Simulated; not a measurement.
# ZrNBr: crystal structure

ZrNBr in the trigonal space group R3̄m; a = 3.624 Å and c = 30.369 Å. This is the relaxed structure, by PBEsol.

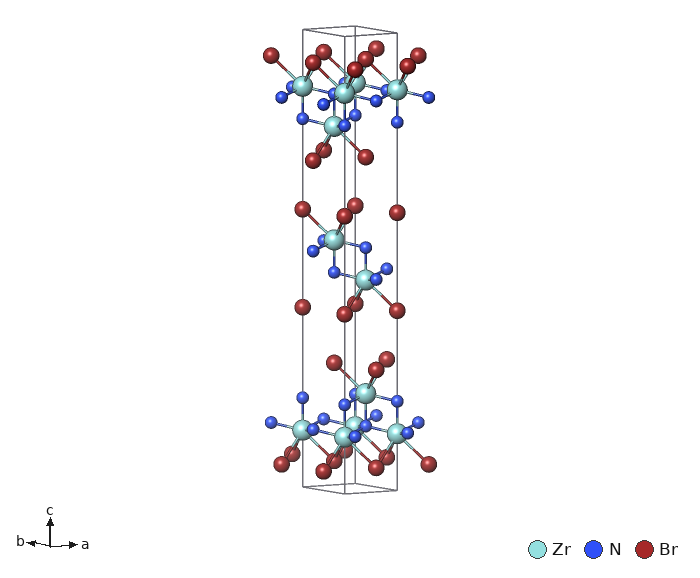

The frame is the conventional cell. Atoms beyond the cell are drawn where they complete the neighbours of those inside.

Around each Zr lie four N and three Br, four at 2.14–2.15 Å and three at 2.87 Å. Each N is bound to four Zr. Each Br is bound to three Zr. The bonds drawn link the atoms into layers; none run from one layer to the next.

With 6 formula units in a cell of 345.3 Å³ the density is 5.34 g/cm³. The structure is taken as given: this run doesn't tell whether it is the form that the compound takes at room conditions.

Cost of the run (cell relaxation, PBEsol, ZrBrN, 6 atoms, k-mesh 8×8×8, cutoff 420 eV): 68 s of wall time on 1 thread of Arm Neoverse V1, shared host.
